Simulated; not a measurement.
**AlBH (doublet): one geometry, many settings at distance Al2–H3 = 1.994 Å**

Aim: run AlBH (doublet) at one geometry under a spread of methods and options, and see what each costs and gives.

Computed with an electronic-structure code, Gaussian basis. Level: the settings change from run to run.

22 further runs of the same task are left out: 4 for a known fault of the program, 13 that didn't finish, 5 set aside as unsound or not needed.

### Step 1. The system

The geometry derives from a PBE0/def2-TZVP stationary point (not a proven minimum). One bond is set to the value named and the two fragments are kept rigid.

3 atoms, charge 0, spin multiplicity 2.

Atoms are counted from 1 here; the program's logs count them from 0.

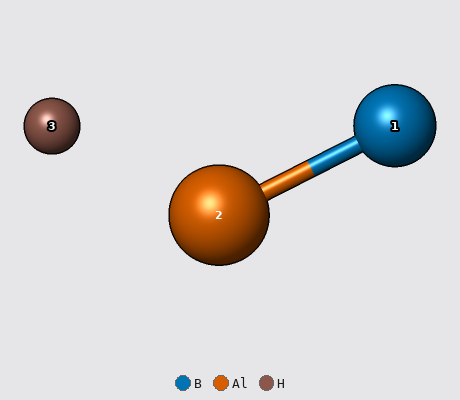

The geometry (boron blue, aluminium orange, hydrogen brown); atoms are numbered from 1 in the order of the file.

Coordinates:

| atom | x (Å) | y (Å) | z (Å) |
| --- | --- | --- | --- |
| B1 | 0.0000 | -0.1312 | 1.5227 |
| Al2 | 0.0000 | 0.1044 | -0.5406 |
| H3 | 0.0000 | -1.3892 | -1.8616 |

### Step 2. CCSDT on UHF/STO-3G

Contents of in.yaml:

```yaml
crystal:
  periodic: [false, false, false]
  atoms:
    - {symbol: B, position_ang: [0.000000, -0.131157, 1.522681]}
    - {symbol: Al, position_ang: [0.000000, 0.104448, -0.540568]}
    - {symbol: H, position_ang: [0.000000, -1.389206, -1.861565]}
basis:
  gaussian: {orbitals: STO-3G}
magnetization: {spin_polarized: true, initial_magnetization: 1}
hamiltonian: {pseudopotentials: {relativity: none}}
correlation: {method: ccsdt, electrons: valence}
```

The run is started by

```
> dft run in.yaml --threads 1 --pin off --events-out ev --progress --plain --max-ram 2393MiB
```

What it wrote, cut to the lines that bear on the results:

```text
Functional definition: HF
  name "HF"
  cite "Fock, Z. Phys. 61, 126 (1930) doi:10.1007/BF01340294"
  parent pbe
[...]
242 factors; integrals over basis functions are off by at most 2.7e-8 eV
[...]
mean field -7174.57592356 eV, -263.6608020885 hartree, gradient 5.1e-6 eV, S^2 1.683309; 18 other end points of the search recorded, 0 dependent functions left out
determinant -7174.57592356 eV, -263.6608020885 hartree, with singles and doubles -7176.55681835 eV, -263.7335986296 hartree
determinant -7174.40223484 eV, -263.6544191460 hartree, with singles and doubles -7176.46032123 eV, -263.7300524259 hartree
determinant -7174.28457147 eV, -263.6500950968 hartree, with singles and doubles -7176.49328880 eV, -263.7312639615 hartree
determinant -7173.86405424 eV, -263.6346413735 hartree, with singles and doubles -7176.40216795 eV, -263.7279153321 hartree
determinant -7173.53171373 eV, -263.6224280852 hartree, with singles and doubles -7176.68948188 eV, -263.7384739241 hartree
determinant -7173.52846053 eV, -263.6223085321 hartree, with singles and doubles -7175.52827192 eV, -263.6958002452 hartree
determinant -7173.38324594 eV, -263.6169719946 hartree, with singles and doubles -7175.94672066 eV, -263.7111779527 hartree
determinant -7173.13991746 eV, -263.6080298379 hartree, with singles and doubles -7175.45233075 eV, -263.6930094587 hartree
determinant -7172.86078449 eV, -263.5977718903 hartree, with singles and doubles -7174.85938525 eV, -263.6712191134 hartree
determinant -7172.03913456 eV, -263.5675768124 hartree, with singles and doubles -7174.75393184 eV, -263.6673437722 hartree
determinant -7174.57592356 eV, -263.6608020885 hartree, with singles and doubles -7176.61039033 eV, -263.7355673632 hartree
determinant -7174.40223484 eV, -263.6544191460 hartree, with singles and doubles -7176.57459192 eV, -263.7342517959 hartree
determinant -7174.28457147 eV, -263.6500950968 hartree, with singles and doubles -7176.60746105 eV, -263.7354597144 hartree
determinant -7173.86405424 eV, -263.6346413735 hartree, with singles and doubles -7176.50250207 eV, -263.7316025428 hartree
determinant -7173.53171373 eV, -263.6224280852 hartree, with singles and doubles -7176.68425180 eV, -263.7382817225 hartree
6 core orbitals not correlated: weight in the atoms' cores, before any rotation towards them, 0.999 or more for the frozen orbitals, at most 0.000 for the correlated occupied ones
reference -7173.53171373 eV, -263.6224280852 hartree; 4, 3 occupied and 5, 6 virtual orbitals, 242 factors
second order -1.81885091 eV of doubles, -0.00000000 eV of singles
cycle   1  -2.45795479 eV  change   -6.4e-1 eV  update   1.2e-1
[...]
cycle  29  -3.29388821 eV  change    2.6e-7 eV  update   7.9e-7
Total energy: -7176.82560194 eV, -263.7434762443 hartree
```

Run time: 1.2 s. Hardware: 1 thread of Arm Neoverse V2, shared host.

From the report: ⟨S²⟩ of the determinant 0.796 (pure doublet: 0.75); correlation -3.2939 eV; T1 0.050; largest double amplitude 0.30.

### Step 3. CCSDT on ROHF/6-31G

Contents of in.yaml:

```yaml
crystal:
  periodic: [false, false, false]
  atoms:
    - {symbol: B, position_ang: [0.000000, -0.131157, 1.522681]}
    - {symbol: Al, position_ang: [0.000000, 0.104448, -0.540568]}
    - {symbol: H, position_ang: [0.000000, -1.389206, -1.861565]}
basis:
  gaussian: {orbitals: 6-31G}
magnetization: {spin_polarized: false, initial_magnetization: 1}
correlation: {method: ccsdt, electrons: outside_noble_gas}
scf: {lower_state_search: off}
output: {forces: true}
```

Same command.

What it wrote, cut to the lines that bear on the results:

```text
Functional definition: HF
  name "HF"
  cite "Fock, Z. Phys. 61, 126 (1930) doi:10.1007/BF01340294"
  parent pbe
[...]
511 factors; integrals over basis functions are off by at most 1.6e-7 eV
[...]
mean field -7263.44847902 eV, -266.9268082619 hartree, gradient 2.7e-6 eV, S^2 0.750000; 1 other end points of the search recorded, 0 dependent functions left out
6 core orbitals not correlated: weight in the atoms' cores, before any rotation towards them, 1.000 or more for the frozen orbitals, at most 0.000 for the correlated occupied ones
reference -7263.44847902 eV, -266.9268082619 hartree; 4, 3 occupied and 14, 15 virtual orbitals, 511 factors
second order -2.03465744 eV of doubles, -0.02210583 eV of singles
cycle   1  -2.60267097 eV  change   -5.5e-1 eV  update   1.1e-1
[...]
cycle  38  -3.25489331 eV  change    4.8e-8 eV  update   7.7e-8
[...]
Total energy: -7266.70337233 eV, -267.0464233847 hartree
Atom 0 at     0.000000    -0.131157     1.522681 Å, force    -0.000000    -0.213817     1.665088 eV/Å
Atom 1 at     0.000000     0.104448    -0.540568 Å, force     0.000000    -1.050949    -2.816364 eV/Å
Atom 2 at     0.000000    -1.389206    -1.861565 Å, force    -0.000000     1.264766     1.151276 eV/Å
Dipole moment:     0.000000     0.129251     0.019249 e Å
Checks for a lower state left out: starts, cluster_reference, orbital_swaps, neighbouring_geometries, increment
```

Wall time 4.3 s (1 thread of Arm Neoverse V2, shared host).

From the report: correlation -3.2549 eV; T1 0.041; largest double amplitude 0.23.

### Step 4. MP2 on UHF/6-31G

Contents of in.yaml:

```yaml
crystal:
  periodic: [false, false, false]
  atoms:
    - {symbol: B, position_ang: [0.000000, -0.131157, 1.522681]}
    - {symbol: Al, position_ang: [0.000000, 0.104448, -0.540568]}
    - {symbol: H, position_ang: [0.000000, -1.389206, -1.861565]}
basis:
  gaussian: {orbitals: 6-31G}
magnetization: {spin_polarized: true, initial_magnetization: 1}
hamiltonian: {pseudopotentials: {relativity: scalar}}
correlation: {method: mp2, electrons: all}
output: {forces: true}
```

Launched as before.

What it wrote, cut to the lines that bear on the results:

```text
Functional definition: HF
  name "HF"
  cite "Fock, Z. Phys. 61, 126 (1930) doi:10.1007/BF01340294"
  parent pbe
[...]
296 factors; integrals over basis functions are off by at most 1.3e-4 eV
[...]
mean field -7275.32645380 eV, -267.3633157837 hartree, gradient 6.4e-6 eV, S^2 1.649435; 18 other end points of the search recorded, 0 dependent functions left out
reference -7275.32645380 eV, -267.3633157837 hartree; 10, 9 occupied and 14, 15 virtual orbitals, 296 factors
second order -1.46724085 eV of doubles, -0.00000000 eV of singles
[...]
Total energy: -7276.79369465 eV, -267.4172358904 hartree
Relativity: scalar
Atom 0 at     0.000000    -0.131157     1.522681 Å, force     0.000000    -0.209129     0.613928 eV/Å
Atom 1 at     0.000000     0.104448    -0.540568 Å, force     0.000000    -1.384625    -2.215494 eV/Å
Atom 2 at     0.000000    -1.389206    -1.861565 Å, force    -0.000000     1.593754     1.601566 eV/Å
Dipole moment:    -0.000000     0.232550     0.066679 e Å
```

It took 0.57 s on 1 thread of Arm Neoverse V2, shared host.

From the report: ⟨S²⟩ of the determinant 1.649 (pure doublet: 0.75). The determinant is far from a pure spin state, so its energy mixes those of several spin states (harmless only where they are near-degenerate, as at dissociation).

### Step 5. CCSDT on ROHF/STO-3G

Contents of in.yaml:

```yaml
crystal:
  periodic: [false, false, false]
  atoms:
    - {symbol: B, position_ang: [0.000000, -0.131157, 1.522681]}
    - {symbol: Al, position_ang: [0.000000, 0.104448, -0.540568]}
    - {symbol: H, position_ang: [0.000000, -1.389206, -1.861565]}
basis:
  gaussian: {orbitals: STO-3G}
magnetization: {spin_polarized: false, initial_magnetization: 1}
correlation: {method: ccsdt, electrons: outside_noble_gas, diis_vectors: 12}
scf: {omitted_lower_state_checks: [cluster_reference]}
```

The command is unchanged.

What it wrote, cut to the lines that bear on the results:

```text
Functional definition: HF
  name "HF"
  cite "Fock, Z. Phys. 61, 126 (1930) doi:10.1007/BF01340294"
  parent pbe
[...]
242 factors; integrals over basis functions are off by at most 2.7e-8 eV
[...]
mean field -7173.49862042 eV, -263.6212119285 hartree, gradient 1.6e-6 eV, S^2 0.750000; 13 other end points of the search recorded, 0 dependent functions left out
6 core orbitals not correlated: weight in the atoms' cores, before any rotation towards them, 0.999 or more for the frozen orbitals, at most 0.000 for the correlated occupied ones
reference -7173.49862042 eV, -263.6212119285 hartree; 4, 3 occupied and 5, 6 virtual orbitals, 242 factors
second order -1.86361227 eV of doubles, -0.00927188 eV of singles
cycle   1  -2.51409502 eV  change   -6.4e-1 eV  update   1.2e-1
[...]
cycle  25  -3.32690738 eV  change   -1.6e-7 eV  update   8.6e-7
Total energy: -7176.82552780 eV, -263.7434735197 hartree
Checks for a lower state left out: cluster_reference
```

It took 0.72 s on 1 thread of Arm Neoverse V2, shared host.

From the report: correlation -3.3269 eV; T1 0.049; largest double amplitude 0.30.

### Step 6. NEVPT4(SD)(1,7)/def2-SVP

Contents of in.yaml:

```yaml
crystal:
  periodic: [false, false, false]
  atoms:
    - {symbol: B, position_ang: [0.000000, -0.131157, 1.522681]}
    - {symbol: Al, position_ang: [0.000000, 0.104448, -0.540568]}
    - {symbol: H, position_ang: [0.000000, -1.389206, -1.861565]}
basis:
  gaussian: {orbitals: def2-SVP}
magnetization: {spin_polarized: false, initial_magnetization: 1}
correlation: {method: fic_nevpt4_sd, electrons: outside_noble_gas, active_space: {window: {electrons: 1, orbitals: 7}, states: [{multiplicity: 2, weights: [1, 0.5]}]}}
```

Launched as before.

What it wrote, cut to the lines that bear on the results:

```text
Functional definition: HF
  name "HF"
  cite "Fock, Z. Phys. 61, 126 (1930) doi:10.1007/BF01340294"
  parent pbe
[...]
601 factors; integrals over basis functions are off by at most 2.1e-7 eV
[...]
mean field -7261.51970656 eV, -266.8559271813 hartree, gradient 2.0e-6 eV, S^2 0.750000; 15 other end points of the search recorded, 0 dependent functions left out
reference -7261.51970656 eV, -266.8559271813 hartree; 10, 9 occupied and 27, 28 virtual orbitals, 601 factors
state -7261.48039400 eV, -266.8544824712 hartree
state -7261.28550169 eV, -266.8473203109 hartree
state -7261.48039400 eV, -266.8544824712 hartree; corrected -7265.55713402 eV, -267.0042999037 hartree
state -7261.28550169 eV, -266.8473203109 hartree; corrected -7265.57550364 eV, -267.0049749749 hartree
WARN: 5 active orbitals are nearly empty or full. The corrections depend on them more than the energy does, and are more stable in an active space without them
Total energy: -7265.56325723 eV, -267.0045249274 hartree
```

It took 2.4 s on 1 thread of Arm Neoverse V2, shared host.

From the report: 5 determinants; active occupations (of the averaged states) 0.67, 0.33, 0.00, 0.00, 0.00, 0.00, 0.00. The report marks this result as in doubt.

[end of part 1 of 2]
